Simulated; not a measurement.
# SmIrF: a trial structure relaxed, part 2 of 3

The task: take a trial cell of SmIrF to zero force and stress.

DFT PBE, scalar-relativistic, plane waves, PAW; 4f electrons in the core of a trivalent norm-conserving potential.

**3. Full relaxation**

input.yaml reads:

```yaml
crystal:
  lattice:
    - [4.12626729, 0.0, 0.0]
    - [-2.06313365, 3.5734523, 0.0]
    - [0.0, 0.0, 3.59347023]
  atoms:
    - { symbol: Sm, position: [0.0, 0.0, 0.0] }
    - { symbol: Ir, position: [0.33333333, 0.66666667, 0.5] }
    - { symbol: F, position: [0.66666667, 0.33333333, 0.5] }
basis:
  ecutwfc: 690
kpoints:
  mp_grid: { grid: [12, 12, 14] }
hamiltonian:
  xc: pbe
  pseudopotentials:
    kind: paw
    paw: { Sm: "pseudopotentials/pbe/nc/lanthanide_3plus/Sm.nc.paw" }
scf:
  occupations: { method: gaussian, width: 0.1 }
output:
  forces: true
  stress: true
  eigenvalues: true
relax:
  adjacent_minimum: "off"
  f_tol: 0.01
  max_steps: 80
  cell: { stress_tol: 0.05 }
```

Run with:

```
$ dft run input.yaml --threads 1 --pin off --max-ram 2560MiB --backend cpu --events-out ev --progress --plain --runs-dir out
```

What it wrote:

```text
Warning: RAYON_NUM_THREADS=1 ignored (pool sized by the plan → 1); use --threads N
Sm: read from a norm-conserving record beside PAW files; such a site has no one-centre terms, and under a hybrid no exact exchange with its core (scaled_semilocal), whatever hamiltonian.pseudopotentials.frozen_core_exchange says
Engine: dft, x86_64-unknown-linux-gnu
Pseudopotentials: kind: paw
Pseudopotential: Sm, nc, valence charge 11, recommended cutoff 680.284656 eV (normal), <dir>
Pseudopotential: Ir, paw, valence charge 17, recommended cutoff 420 eV (normal), Ir.paw
Pseudopotential: F, paw, valence charge 7, recommended cutoff 420 eV (normal), F.paw
Functional definition: PBE
  parameter kappa = 0.804
  parameter beta = 0.06672455060314922
  exchange = pbe_x(kappa = kappa, mu = beta*pi^2/3)
  correlation = pbe_c(beta = beta)
Crystal: 3 atoms, lattice volume = 52.986 Å³
Basis set: ecut = 690 eV, 2193 PW (Γ), exchange–correlation on 72×72×64 points (8 copies of the dense FFT grid, shifted against one another)
Bands: 22, of which v1, the nominal top of the filled ones, is band 18 counted from 1 (17 counted from 0)
Symmetry: 12 space group operations
Space group: P-6m2 (ITA 187), of the structure as read, at distance tolerance 3.8e-5 Å
k-points: 152 of 2016 (time reversal used)
Non-local potential: Sm, projectors of the file, l = 0: 2, l = 1: 2, l = 2: 2, l = 3: 1
Non-local potential: Ir, projectors of the file, l = 0: 3, l = 1: 2, l = 2: 2, l = 3: 1
Non-local potential: F, projectors of the file, l = 0: 2, l = 1: 2, l = 2: 1
PAW form: soft (Blöchl's): semilocal exchange-correlation on the pseudo side does not see the compensation charge
PAW one-centre angular grid: Ir, 590 points (default); XC on 64 Gauss nodes
PAW one-centre angular grid: F, 110 points (default); XC on 64 Gauss nodes
Initial density: superposition of atomic densities (chi_scale 0.1, normalization cell, long waves kept (reshape's long-wave potential 0.00 eV rms))
Initial wavefunctions: pseudopotential atomic-orbital guess
Functional: x = pbe(κ = 0.804, μ = 0.2195149727645171), c = pbe(β = 0.06672455060314922)
SCF iter   1: F=—  HF=-13851.375408 eV  |F-HF|=—  |Δ(HF+E_count)|=         —  Δρ=4.85e-1  dr2=1.51e2  ethr=3.10e-3  ⟨swp⟩=6.2  Hψ=15720  notcnv=0
preconditioner: auto → Kerker (q_TF=auto, 2.546 Å⁻¹)  [metal: Δε(μ)=0.007 eV  Ē_g=11.290 eV  σ=0.100 eV  W_gap=0.04  n_scr=20 (ndim 8)  ℏωp=25.5 eV  f_vac=0.000  D(μ)=3.37/eV (n_scr^D=26)]
SCF iter   2: F=—  HF=-13836.878026 eV  |F-HF|=—  |Δ(HF+E_count)|=    1.45e1  Δρ=1.66e-1  dr2=2.01e1  ethr=3.10e-3  ⟨swp⟩=4.0  Hψ=8956  notcnv=0  defer=16
SCF iter   3: F=—  HF=-13834.173904 eV  |F-HF|=—  |Δ(HF+E_count)|=    2.70e0  Δρ=4.20e-2  dr2=2.10e0  ethr=3.10e-3  ⟨swp⟩=3.2  Hψ=7667  notcnv=0  defer=30
SCF iter   4: F=—  HF=-13833.657897 eV  |F-HF|=—  |Δ(HF+E_count)|=   5.16e-1  Δρ=1.91e-2  dr2=4.66e-1  ethr=3.10e-3  ⟨swp⟩=2.2  Hψ=5201  notcnv=0  defer=27
SCF iter   5: F=—  HF=-13833.527429 eV  |F-HF|=—  |Δ(HF+E_count)|=   1.30e-1  Δρ=7.07e-3  dr2=4.86e-2  ethr=1.33e-3  ⟨swp⟩=2.2  Hψ=5291  notcnv=0  defer=25
SCF iter   6: F=—  HF=-13833.518465 eV  |F-HF|=—  |Δ(HF+E_count)|=   8.96e-3  Δρ=1.73e-3  dr2=1.94e-3  ethr=1.39e-4  ⟨swp⟩=2.0  Hψ=5234  notcnv=0  defer=25
SCF iter   7: F=—  HF=-13833.518342 eV  |F-HF|=—  |Δ(HF+E_count)|=   1.23e-4  Δρ=3.83e-4  dr2=9.20e-5  ethr=5.54e-6  ⟨swp⟩=2.4  Hψ=5958  notcnv=0  defer=21
SCF iter   8: F=—  HF=-13833.518416 eV  |F-HF|=—  |Δ(HF+E_count)|=   7.39e-5  Δρ=9.69e-5  dr2=5.00e-6  ethr=2.63e-7  ⟨swp⟩=2.3  Hψ=5010  notcnv=0  defer=21
SCF iter   9: F=—  HF=-13833.518419 eV  |F-HF|=—  |Δ(HF+E_count)|=   3.15e-6  Δρ=3.82e-5  dr2=1.20e-6  ethr=1.43e-8  ⟨swp⟩=2.2  Hψ=4882  notcnv=0  defer=21
SCF iter  10: F=—  HF=-13833.518419 eV  |F-HF|=—  |Δ(HF+E_count)|=   1.01e-7  Δρ=1.20e-5  dr2=1.09e-7  ethr=3.44e-9  ⟨swp⟩=2.2  Hψ=4178  notcnv=0  defer=21
SCF iter  11: F=-13833.518419 eV  HF=-13833.518419 eV  |F-HF|=1.87e-9  |Δ(HF+E_count)|=   2.69e-9  Δρ=2.52e-6  dr2=5.03e-9  ethr=2.86e-10  ⟨swp⟩=6.3  Hψ=14675  notcnv=0
SCF 1 converged in 11 iterations: F = -13833.518419 eV  dr2 = 5.03e-9
relax step   1: F+E_penalty+E_count = -13833.51841930 eV  Δ(F+E_penalty+E_count) = +0.000e0 eV  max|allowed force component| = 1.018e-16 eV/Å  Δτ_max = 0.0000 Å  P = +3.354 GPa  Ω = 52.986 Å³  (11 SCF iters, dr2 threshold 1.00e-7 eV, accepted)
Crystal: 3 atoms, lattice volume = 53.942 Å³
Basis set: ecut = 690 eV, 2241 PW (Γ), exchange–correlation on 72×72×64 points (8 copies of the dense FFT grid, shifted against one another)
Initial density: handed on by an earlier stage of this run
Initial wavefunctions: those handed on with the density
iter 1 solved again at ethr=3.71e-4 eV; its pass at ethr=3.10e-3 eV (dr2=1.30e-1 eV) is discarded
SCF iter   1: F=—  HF=-13833.794152 eV  |F-HF|=—  |Δ(HF+E_count)|=         —  Δρ=1.37e-2  dr2=1.29e-1  ethr=3.71e-4  ⟨swp⟩=1.7  Hψ=21879  notcnv=0
preconditioner: auto → LDOS  [metal: Δε(μ)=0.005 eV  Ē_g=11.776 eV  σ=0.100 eV  W_gap=0.03  n_scr=20 (ndim 8)  ℏωp=25.3 eV  f_vac=0.012  D(μ)=3.06/eV (n_scr^D=26)  β→1.0]
SCF iter   2: F=—  HF=-13833.777052 eV  |F-HF|=—  |Δ(HF+E_count)|=   1.71e-2  Δρ=7.80e-3  dr2=3.08e-2  ethr=3.69e-4  ⟨swp⟩=2.0  Hψ=4897  notcnv=0
preconditioner: auto → Kerker (q_TF=auto, 2.539 Å⁻¹)  [metal: Δε(μ)=0.007 eV  Ē_g=11.753 eV  σ=0.100 eV  W_gap=0.04  n_scr=20 (ndim 8)  ℏωp=25.3 eV  f_vac=0.007  D(μ)=3.15/eV (n_scr^D=26)  β→0.5]
SCF iter   3: F=—  HF=-13833.771664 eV  |F-HF|=—  |Δ(HF+E_count)|=   5.39e-3  Δρ=4.70e-3  dr2=6.01e-3  ethr=8.81e-5  ⟨swp⟩=2.0  Hψ=6967  notcnv=0  defer=9
SCF iter   4: F=—  HF=-13833.770574 eV  |F-HF|=—  |Δ(HF+E_count)|=   1.09e-3  Δρ=1.44e-3  dr2=1.45e-3  ethr=1.72e-5  ⟨swp⟩=2.0  Hψ=4450  notcnv=0  defer=9
SCF iter   5: F=—  HF=-13833.770265 eV  |F-HF|=—  |Δ(HF+E_count)|=   3.09e-4  Δρ=3.44e-4  dr2=1.32e-4  ethr=4.14e-6  ⟨swp⟩=2.1  Hψ=5188  notcnv=0  defer=9
SCF iter   6: F=—  HF=-13833.770242 eV  |F-HF|=—  |Δ(HF+E_count)|=   2.30e-5  Δρ=9.48e-5  dr2=1.08e-5  ethr=3.77e-7  ⟨swp⟩=2.7  Hψ=5256  notcnv=0  defer=9
SCF iter   7: F=—  HF=-13833.770243 eV  |F-HF|=—  |Δ(HF+E_count)|=   1.10e-6  Δρ=3.14e-5  dr2=8.22e-7  ethr=3.10e-8  ⟨swp⟩=2.6  Hψ=5000  notcnv=0  defer=9
SCF iter   8: F=-13833.770244 eV  HF=-13833.770244 eV  |F-HF|=2.60e-8  |Δ(HF+E_count)|=   4.73e-7  Δρ=8.18e-6  dr2=4.62e-8  ethr=8.57e-10  ⟨swp⟩=6.9  Hψ=15061  notcnv=0
SCF 2 converged in 8 iterations: F = -13833.770244 eV  dr2 = 4.62e-8
relax step   2: F+E_penalty+E_count = -13833.77024396 eV  Δ(F+E_penalty+E_count) = -2.518e-1 eV  max|allowed force component| = 1.241e-16 eV/Å  Δτ_max = 0.0000 Å  P = -0.401 GPa  Ω = 53.942 Å³  energy of the carried Pulay correction = -4.950e-5 eV  (8 SCF iters, dr2 threshold 3.00e-7 eV, accepted)
Crystal: 3 atoms, lattice volume = 52.453 Å³
Basis set: ecut = 690 eV, 2149 PW (Γ), exchange–correlation on 72×72×64 points (8 copies of the dense FFT grid, shifted against one another)
iter 1 solved again at ethr=1.08e-4 eV; its pass at ethr=3.10e-3 eV (dr2=3.77e-2 eV) is discarded
SCF iter   1: F=—  HF=-13833.892100 eV  |F-HF|=—  |Δ(HF+E_count)|=         —  Δρ=7.80e-3  dr2=3.79e-2  ethr=1.08e-4  ⟨swp⟩=2.5  Hψ=22394  notcnv=0
preconditioner: auto → none  [metal: Δε(μ)=0.002 eV  Ē_g=11.771 eV  σ=0.100 eV  W_gap=0.01  n_scr=8 (ndim 8)  ℏωp=25.6 eV  f_vac=0.002  D(μ)=2.84/eV (n_scr^D=26)]
SCF iter   2: F=—  HF=-13833.883146 eV  |F-HF|=—  |Δ(HF+E_count)|=   8.95e-3  Δρ=2.44e-3  dr2=1.55e-3  ethr=1.08e-4  ⟨swp⟩=2.2  Hψ=4646  notcnv=0
SCF iter   3: F=—  HF=-13833.883061 eV  |F-HF|=—  |Δ(HF+E_count)|=   8.49e-5  Δρ=1.12e-3  dr2=1.95e-4  ethr=4.42e-6  ⟨swp⟩=2.3  Hψ=5016  notcnv=0
SCF iter   4: F=—  HF=-13833.883127 eV  |F-HF|=—  |Δ(HF+E_count)|=   6.53e-5  Δρ=4.92e-4  dr2=5.82e-5  ethr=5.57e-7  ⟨swp⟩=2.8  Hψ=5003  notcnv=0
SCF iter   5: F=—  HF=-13833.883131 eV  |F-HF|=—  |Δ(HF+E_count)|=   3.80e-6  Δρ=1.18e-4  dr2=2.62e-6  ethr=1.66e-7  ⟨swp⟩=2.6  Hψ=5157  notcnv=0
SCF iter   6: F=-13833.883131 eV  HF=-13833.883131 eV  |F-HF|=2.52e-8  |Δ(HF+E_count)|=   4.36e-7  Δρ=1.62e-5  dr2=4.68e-8  ethr=8.57e-10  ⟨swp⟩=7.1  Hψ=17171  notcnv=0
SCF 3 converged in 6 iterations: F = -13833.883131 eV  dr2 = 4.68e-8
relax step   3: F+E_penalty+E_count = -13833.88313098 eV  Δ(F+E_penalty+E_count) = -1.129e-1 eV  max|allowed force component| = 1.072e-16 eV/Å  Δτ_max = 0.0000 Å  P = +1.422 GPa  Ω = 52.453 Å³  energy of the carried Pulay correction = -1.170e-5 eV  (6 SCF iters, dr2 threshold 3.00e-7 eV, accepted)
[... 11 lines left out ...]
relax step   4: F+E_penalty+E_count = -13833.90329125 eV  Δ(F+E_penalty+E_count) = -2.016e-2 eV  max|allowed force component| = 8.095e-17 eV/Å  Δτ_max = 0.0000 Å  P = +0.985 GPa  Ω = 52.169 Å³  energy of the carried Pulay correction = -1.707e-5 eV  (6 SCF iters, dr2 threshold 3.00e-7 eV, accepted)
[... 12 lines left out ...]
relax step   5: F+E_penalty+E_count = -13833.91865707 eV  Δ(F+E_penalty+E_count) = -1.537e-2 eV  max|allowed force component| = 1.064e-16 eV/Å  Δτ_max = 0.0000 Å  P = +0.170 GPa  Ω = 52.712 Å³  energy of the carried Pulay correction = -3.091e-5 eV  (6 SCF iters, dr2 threshold 3.00e-7 eV, accepted)
[... 12 lines left out ...]
relax step   6: F+E_penalty+E_count = -13833.91892001 eV  Δ(F+E_penalty+E_count) = -2.629e-4 eV  max|allowed force component| = 6.553e-18 eV/Å  Δτ_max = 0.0000 Å  P = +0.017 GPa  Ω = 52.820 Å³  energy of the carried Pulay correction = -3.381e-5 eV  (6 SCF iters, dr2 threshold 3.00e-7 eV, accepted)
[... 11 lines left out ...]
relax step   7: F+E_penalty+E_count = -13833.91953938 eV  Δ(F+E_penalty+E_count) = -6.194e-4 eV  max|allowed force component| = 2.910e-17 eV/Å  Δτ_max = 0.0000 Å  P = +0.057 GPa  Ω = 52.820 Å³  stress off target by 1.01e-1 GPa  SCF on the basis re-selected at this cell (its energy is not comparable with the rows above)  (6 SCF iters)
[... 13 lines left out ...]
relax step   8: F+E_penalty+E_count = -13833.91955490 eV  Δ(F+E_penalty+E_count) = -1.553e-5 eV  max|allowed force component| = 1.577e-16 eV/Å  Δτ_max = 0.0000 Å  P = +0.001 GPa  Ω = 52.842 Å³  energy of the carried Pulay correction = -6.253e-7 eV  (6 SCF iters, dr2 threshold 2.54e-8 eV, accepted)
iter 1 solved again at ethr=3.13e-8 eV; its pass at ethr=3.10e-3 eV (dr2=1.10e-5 eV) is discarded
SCF iter   1: F=—  HF=-13833.919559 eV  |F-HF|=—  |Δ(HF+E_count)|=         —  Δρ=6.72e-7  dr2=5.25e-11  ethr=3.13e-8  ⟨swp⟩=4.9  Hψ=27747  notcnv=0
eigensolver tolerance schedule: the retry pair's looser diagonalisation over-reported the residual by 209101.94 of it (diagonalisation noise at an unbounded share of the residual, at the tolerance the schedule requests for it); recorded, not acted on — ethr = c·dr2/N_el stays at c = 1.0e-1
preconditioner: auto → none  [metal: Δε(μ)=0.006 eV  Ē_g=11.718 eV  σ=0.100 eV  W_gap=0.04  n_scr=8 (ndim 8)  ℏωp=25.5 eV  f_vac=0.000  D(μ)=2.81/eV (n_scr^D=26)]
SCF iter   2: F=—  HF=-13833.919556 eV  |F-HF|=—  |Δ(HF+E_count)|=   3.62e-6  Δρ=4.61e-7  dr2=2.78e-11  ethr=1.00e-12  ⟨swp⟩=4.1  Hψ=10083  notcnv=0
iter 3 did not close the SCF: its close was put off for the readings that it lacked (scf_convergence_deferred on its scf_iter line)
SCF iter   3: F=-13833.919556 eV  HF=-13833.919556 eV  |F-HF|=5.46e-12  |Δ(HF+E_count)|=  1.46e-11  Δρ=3.20e-7  dr2=1.21e-11  ethr=1.00e-12  ⟨swp⟩=1.0  Hψ=3344  notcnv=0
iter 4 did not close the SCF: its close was put off for the readings that it lacked (scf_convergence_deferred on its scf_iter line)
SCF iter   4: F=-13833.919556 eV  HF=-13833.919556 eV  |F-HF|=0.00e0  |Δ(HF+E_count)|=  3.64e-12  Δρ=4.65e-8  dr2=1.52e-12  ethr=1.00e-12  ⟨swp⟩=1.0  Hψ=3347  notcnv=0
iter 5 did not close the SCF: its close was put off for the readings that it lacked (scf_convergence_deferred on its scf_iter line)
SCF iter   5: F=-13833.919556 eV  HF=-13833.919556 eV  |F-HF|=3.64e-12  |Δ(HF+E_count)|=  7.28e-12  Δρ=4.02e-8  dr2=2.44e-13  ethr=1.00e-12  ⟨swp⟩=1.0  Hψ=3352  notcnv=0
iter 6 did not close the SCF: its close was put off for the readings that it lacked (scf_convergence_deferred on its scf_iter line)
SCF iter   6: F=-13833.919556 eV  HF=-13833.919556 eV  |F-HF|=0.00e0  |Δ(HF+E_count)|=  1.82e-12  Δρ=2.32e-8  dr2=6.75e-14  ethr=1.00e-12  ⟨swp⟩=1.1  Hψ=3355  notcnv=0
SCF iter   7: F=-13833.919556 eV  HF=-13833.919556 eV  |F-HF|=0.00e0  |Δ(HF+E_count)|=  1.82e-12  Δρ=8.89e-9  dr2=1.09e-14  ethr=1.00e-12  ⟨swp⟩=3.9  Hψ=12651  notcnv=0
SCF 9 converged in 7 iterations: F = -13833.919556 eV  dr2 = 1.09e-14
relax step   9: F+E_penalty+E_count = -13833.91955553 eV  Δ(F+E_penalty+E_count) = -6.283e-7 eV  max|allowed force component| = 1.831e-16 eV/Å  Δτ_max = 0.0000 Å  P = +0.001 GPa  Ω = 52.842 Å³  stress off target by 1.60e-3 GPa  SCF on the basis re-selected at this cell (its energy is not comparable with the rows above)  (7 SCF iters)
basis re-selected at this cell: Δ(F+E_penalty+E_count) = -6.283e-7 eV, ΔP = +0.000 GPa vs the last step (what re-selecting the basis moved, of the pressure what is left beyond the Pulay correction that the steps carried, after the strain that the cell walked since its last selection, with what the two solves' SCF thresholds leave and, on support functions, any second-order correction that the steps lacked; it is no measure of the basis error at this ecutwfc). This SCF's stress stands 1.60e-3 GPa from its target on what of the cell is left free (relax.cell.stress_tol is 5.00e-2 GPa) and its largest allowed force component is 1.83e-16 eV/Å (relax.f_tol is 1.00e-2 eV/Å): within both
SCF converged after 7 iterations
Free energy (F): -13833.919556 eV
Harris-Foulkes:  -13833.919556 eV  (|F-HF|=0.00e0)
Internal energy: -13833.905507 eV  (E = F + TS)
E sigma→0 (E₀):  -13833.912531 eV
Entropy (-TS):   -0.014049 eV (-4.683 meV/atom)
Fermi energy:    13.620033 eV
--- Per-component energies (eV) ---
  E_band       = -279.375069
  E_kinetic    = 1090.746612
  E_local      = -2558.863300  (includes V_loc(G=0)·N_el)
  E_nonlocal   = 182.363293
  E_hartree    = 946.958995
  E_xc         = -619.130429
  E_vxc        = -588.710401  (∫ρ·V_xc dr)
  E_paw        = -9424.336313  (= ΣΔE_a)
  E_vpaw       = -298.829412  (= ΣTr[D̂ρ^β])
  E_aug_tail   = 0.000151  (compensation charges beyond the density's cutoff)
  E_ewald      = -3451.644515
  E_smearing   = -0.014049  (= −TS)
  E_closure    = 0.000000  (closes the sum)
  Σ components = -13833.919556   (vs F -13833.919556, Δ=0.00e0)
--- Forces (eV/Å), atoms counted from 1 ---
  atom   1  Sm    -0.00000000     0.00000000     0.00000000
  atom   2  Ir    -0.00000000    -0.00000000     0.00000000
  atom   3  F     -0.00000000    -0.00000000     0.00000000
  max |Σ_I F_I| component: 2.28e-16 eV/Å
--- Stress (GPa, compression-positive) ---
        0.001595       0.000000       0.000000
        0.000000       0.001595       0.000000
        0.000000       0.000000      -0.000256
  P = ⅓ Tr σ = 0.0010 GPa (0.010 kbar)
--- Band table (eV; the first three rows and the last of 152) ---
  k-point 0: bands = ["-76.8649", "-33.8389", "-33.7629", "-33.7629", "-26.7117", "-9.5643", "-6.1110", "-6.1110", "-5.4510", "8.0338", "8.0338", "9.2471", "9.5705", "11.0096", "13.1761", "13.1761", "13.5336", "13.5336", "15.4004", "15.9773", "15.9773", "19.9043"]
  k-point 1: bands = ["-76.8648", "-33.8432", "-33.7625", "-33.7625", "-26.7035", "-9.5623", "-6.1013", "-6.1013", "-5.5350", "8.0351", "8.0351", "9.1671", "9.7321", "11.1518", "13.0350", "13.0350", "13.4850", "13.4850", "15.5556", "16.1141", "16.1141", "19.7474"]
  k-point 2: bands = ["-76.8644", "-33.8553", "-33.7614", "-33.7614", "-26.6806", "-9.5574", "-6.0738", "-6.0738", "-5.7628", "8.0386", "8.0386", "8.9965", "10.1556", "11.5296", "12.6930", "12.6930", "13.3476", "13.3476", "16.0218", "16.4361", "16.4361", "19.4320"]
  k-point 151: bands = ["-76.8624", "-33.9237", "-33.7564", "-33.7564", "-26.5440", "-9.4536", "-6.9899", "-5.9967", "-5.9541", "7.6573", "8.4126", "8.6649", "11.4109", "12.3419", "12.6288", "13.0390", "13.3829", "14.7803", "15.0072", "15.4393", "18.0981", "20.5734"]
--- Relaxed structure (7 steps of the walk, 7 accepted, 2 SCFs on fresh bases) ---
  F+E_penalty+E_count = -13833.91955553 eV   max|allowed force component| = 1.831e-16 eV/Å   (the final SCF, on the basis selected at the relaxed cell)
  cell:  # Å, volume = 52.8416 Å³
    - [4.4033676568559725, 3.080611759789629e-9, 0.0]
    - [-2.2016838310958744, 3.8134282514997255, 0.0]
    - [0.0, 0.0, 3.146844471756195]
  atoms:
    - { symbol: Sm, position: [-4.389950903746688e-35, -1.8114876027089903e-34, 0.0] }
    - { symbol: Ir, position: [0.33333333333333326, 0.6666666666666665, 0.5] }
    - { symbol: F, position: [0.6666666666666667, 0.33333333333333337, 0.5] }
```

It took 13 min on 1 thread of AMD EPYC (Zen 3), shared host; peak memory 0.59 GiB.

Relaxation path:

```csv
step,E - E(step 1) (eV/cell),largest force component (eV/Å),pressure (GPa),volume (Å³)
1,0.0000,0.0000,3.35,52.99
2,-0.2518,0.0000,-0.40,53.94
3,-0.3647,0.0000,1.42,52.45
4,-0.3849,0.0000,0.99,52.17
5,-0.4002,0.0000,0.17,52.71
6,-0.4005,0.0000,0.02,52.82
7,-0.4011,0.0000,0.06,52.82
8,-0.4011,0.0000,0.00,52.84
9,-0.4011,0.0000,0.00,52.84
```

Step 1 is the start. Steps 7, 9 each repeat the geometry before them on a plane-wave basis chosen anew, so the energy can jump there without any move.

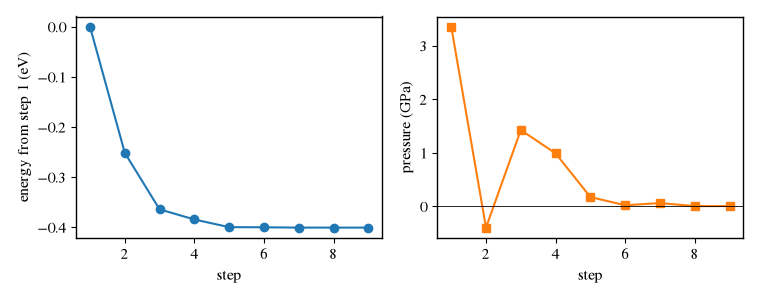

Energy and pressure along the relaxation.

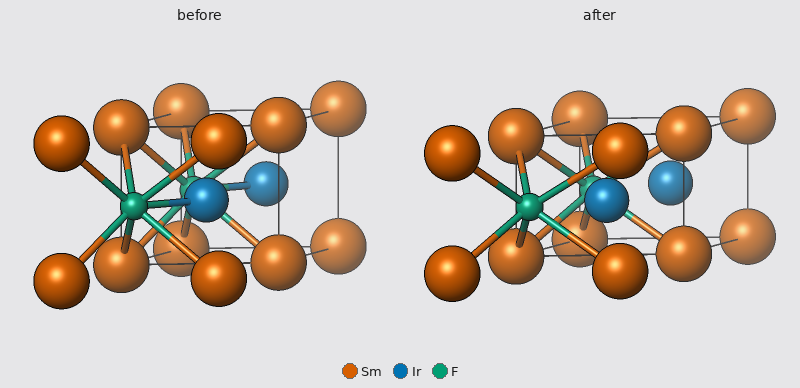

The structure before (left) and after (right) the relaxation, drawn at the same scale.

|  | before | after | change |
| --- | --- | --- | --- |
| a (Å) | 4.126 | 4.403 | +6.7 % |
| b (Å) | 4.126 | 4.403 | +6.7 % |
| c (Å) | 3.593 | 3.147 | -12.4 % |
| volume (Å³/atom) | 17.66 | 17.61 | -0.3 % |
| shortest distance (Å) | 2.382 | 2.542 | +6.7 % |
| space group (0.01 Å) | P-6m2 | P-6m2 | same |

Forces and stress were held to the start's 12 operations: a distortion of lower symmetry was not tested.

[end of part 2 of 3]
